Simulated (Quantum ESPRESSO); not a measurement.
## CeO2: 7 runs along one coordinate

System: CeO2 (3 atoms in the cell).
Method: Kohn-Sham DFT of a periodic cell, vdW-DF2, SSSP 1.3 efficiency PBE, spin-polarised (Quantum ESPRESSO 7.5).

The 7 runs differ only in the geometry, by an even scaling of the cell at fixed fractional positions. The structure derives from an entry of the Crystallography Open Database.

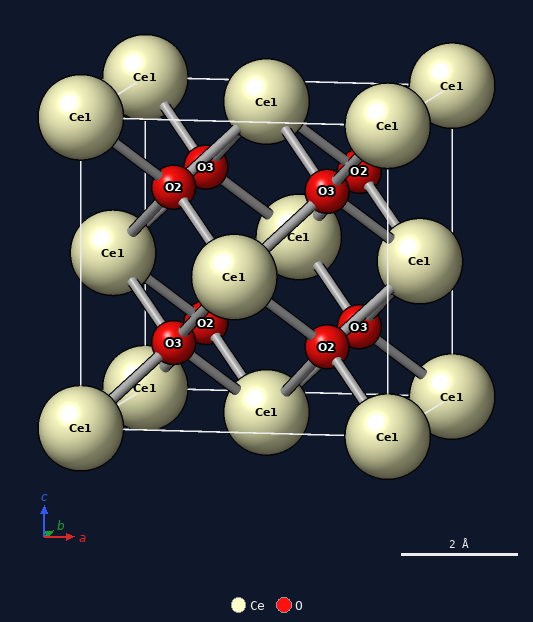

Figure 1. The structure of run 4 (ball-and-stick view of the cell 4 times as large as that of the calculation, set on its symmetry axes, seen slightly off an axis; atoms are numbered from 1 in the order of the input).

## Input of run 4
```
&CONTROL
  calculation = 'scf'
  prefix = 'pwscf'
  outdir = './tmp'
  pseudo_dir = './pseudo'
  tprnfor = .true.
  tstress = .true.
  disk_io = 'nowf'
/
&SYSTEM
  ibrav = 0
  nat = 3
  ntyp = 2
  ecutwfc = 55
  ecutrho = 440
  nbnd = 22
  input_dft = 'vdw-df2'
  occupations = 'smearing'
  smearing = 'fd'
  degauss = 0.00367493
  nspin = 2
  starting_magnetization(1) = 0.0833
  starting_magnetization(2) = 0
/
&ELECTRONS
  conv_thr = 6d-10
  electron_maxstep = 120
  mixing_beta = 0.3
/
ATOMIC_SPECIES
Ce   140.1160 Ce.paw.z_12.atompaw.wentzcovitch.v1.2.upf
O     15.9990 O.pbe-n-kjpaw_psl.0.1.UPF
CELL_PARAMETERS angstrom
   0.0000000000    2.7036500000    2.7036500000
   2.7036500000    0.0000000000    2.7036500000
   2.7036500000    2.7036500000    0.0000000000
ATOMIC_POSITIONS crystal
Ce     0.0000000000    0.0000000000    0.0000000000
O      0.7500000000    0.7500000000    0.7500000000
O      0.2500000000    0.2500000000    0.2500000000
K_POINTS automatic
6 6 6 0 0 0
```

Command:
```bash
OMP_NUM_THREADS=1 pw.x -in pw.in > pw.out
```

Lattice vectors (Å) and fractional positions of run 4:
```
   0.000000    2.703650    2.703650
   2.703650    0.000000    2.703650
   2.703650    2.703650    0.000000
Ce  0.000000  0.000000  0.000000
O   0.750000  0.750000  0.750000
O   0.250000  0.250000  0.250000
```

Run 6 differs from it as follows:
```diff
-   0.0000000000    2.7036500000    2.7036500000
-   2.7036500000    0.0000000000    2.7036500000
-   2.7036500000    2.7036500000    0.0000000000
+   0.0000000000    2.7392284221    2.7392284221
+   2.7392284221    0.0000000000    2.7392284221
+   2.7392284221    2.7392284221    0.0000000000
```

## Results, with one run withheld

| run | volume per atom (Å³) | free energy per atom, from the lowest run given (meV) | pressure (GPa) | gap on the mesh (eV) |
| --- | --- | --- | --- | --- |
| 1 | 12.385 | 197.34 | 35.51 | 2.20 |
| 2 | 12.648 | 143.63 | 29.48 | 2.13 |
| 3 | 12.912 | 99.38 | 24.03 | 2.07 |
| 4 | 13.175 | 63.64 | 19.11 | 2.01 |
| 5 | 13.439 | 35.66 | 14.63 | 1.94 |
| 6 | 13.702 | ? | ? | ? |
| 7 | 13.966 | 0.00 | 6.94 | 1.83 |

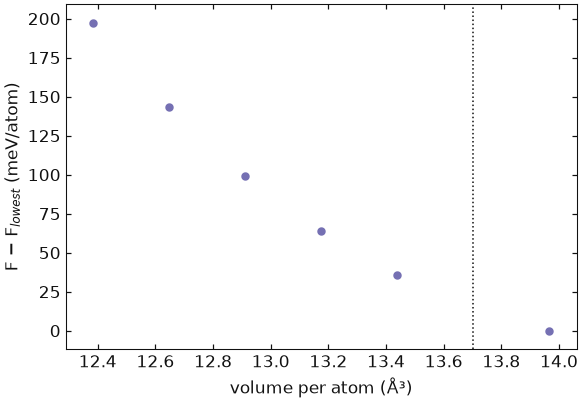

Figure 2. Free energy per atom of the runs given; the dotted line marks run 6.

What should run 6 give?

A cubic polynomial in V^(−2/3) (the Birch–Murnaghan form), fitted to the 6 runs given, misses them by at most 0.06 meV per atom. With x = V^(−2/3) − 0.18022 Å⁻², it reads F = 76.861 + 14384 x + 5.8567e+05 x² + 7.6697e+05 x³ (meV per atom). At run 6 it gives 14.70 meV per atom, and the run itself gives 14.68. The slope of the fit gives a pressure −dF/dV of 10.78 GPa there, and the run prints 10.59 GPa. The two needn't agree exactly: the fit is approximate, and the printed stress is taken on a finite basis. The fit has no minimum inside this range. The gap on the mesh goes, without turning, from 2.20 eV in run 1 to 1.83 eV in run 7; run 6 has 1.88 eV. These are gaps of this functional on this mesh, which can miss the band edges; they aren't the measured gap.

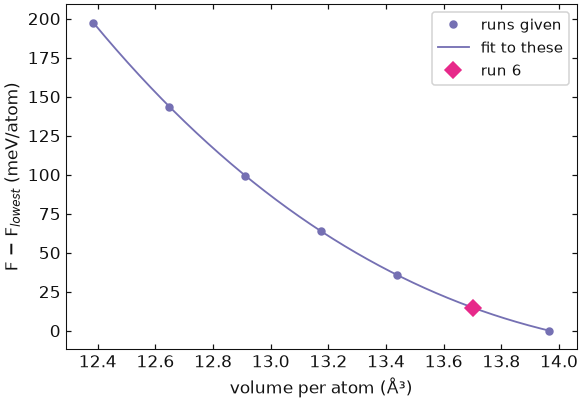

Figure 3. The fit and the withheld run.

## Some lines of the output (run 6)
```
[...]
     total energy              =    -576.63463130 Ry
     total energy              =    -576.63463155 Ry
     total energy              =    -576.63463140 Ry
     total energy              =    -576.63463148 Ry
     total energy              =    -576.63463113 Ry
     total energy              =    -576.63463135 Ry
     total energy              =    -576.63463136 Ry
     total energy              =    -576.63463137 Ry
     total energy              =    -576.63463138 Ry
     the Fermi energy is    11.2027 ev
!    total energy              =    -576.63463138 Ry
     The total energy is F=E-TS. E is the sum of the following terms:
     Computing stress (Cartesian axis) and pressure
          total   stress  (Ry/bohr**3)                   (kbar)     P=      105.87
```

Notes: The record of the run, not the program, notes: potentials made for another functional. Points of doubt noted for this run: potentials made for another functional. Semilocal DFT without U tends to delocalise the f electrons of such compounds and to underestimate the gap.

Timing: 7 timed runs behind this (vdW-DF2 single point; inputs of 3 atoms) took 2.1 to 3.2 min of wall time each (median 2.7 min), on one thread of Arm Neoverse V2. The hosts were shared, so the times are rough.
